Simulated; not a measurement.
# Ba₃CaTa₂O₉ seen along its three axes

Ba₃CaTa₂O₉, trigonal, space group P3̄m1 (No. 164), a = 5.873 Å and c = 7.260 Å. Cell and atoms were relaxed with PBEsol.

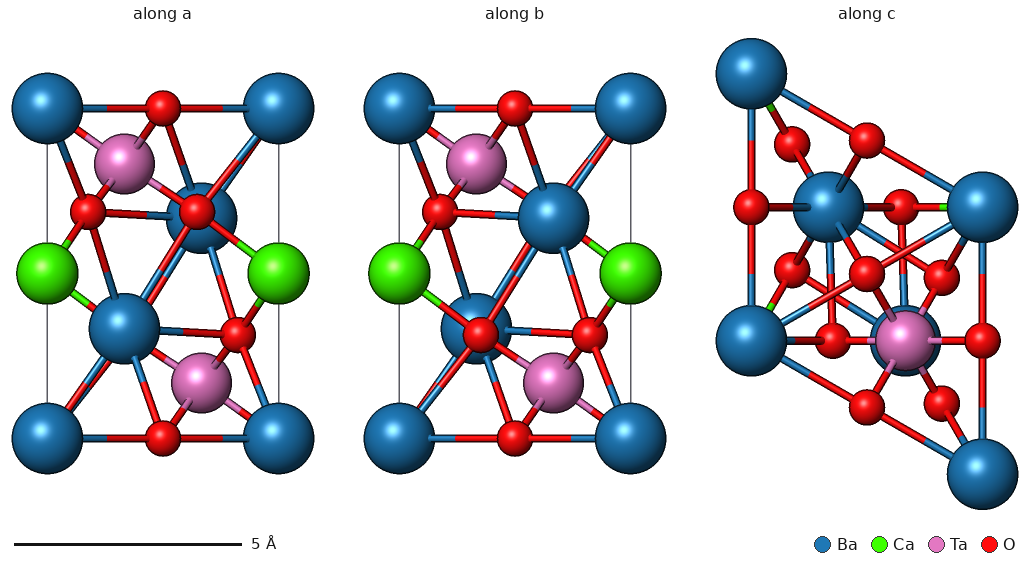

Down c the outline of the cell is a rhombus with angles of 60° and 120°, 5.87 Å on a side. The other two views show the cell's height c = 7.26 Å.

Atoms that lie behind one another merge in such a view: the 32 balls drawn show at 16 places down a, 16 places down b and 17 places down c.

Whether Ba₃CaTa₂O₉ takes this structure at room conditions isn't tested here.

Measured cost: 98 s on 4 threads of Arm Neoverse N1, shared host (cell relaxation, PBEsol, Ba3CaTa2O9, 15 atoms, k-mesh 5×5×4, cutoff 420 eV).
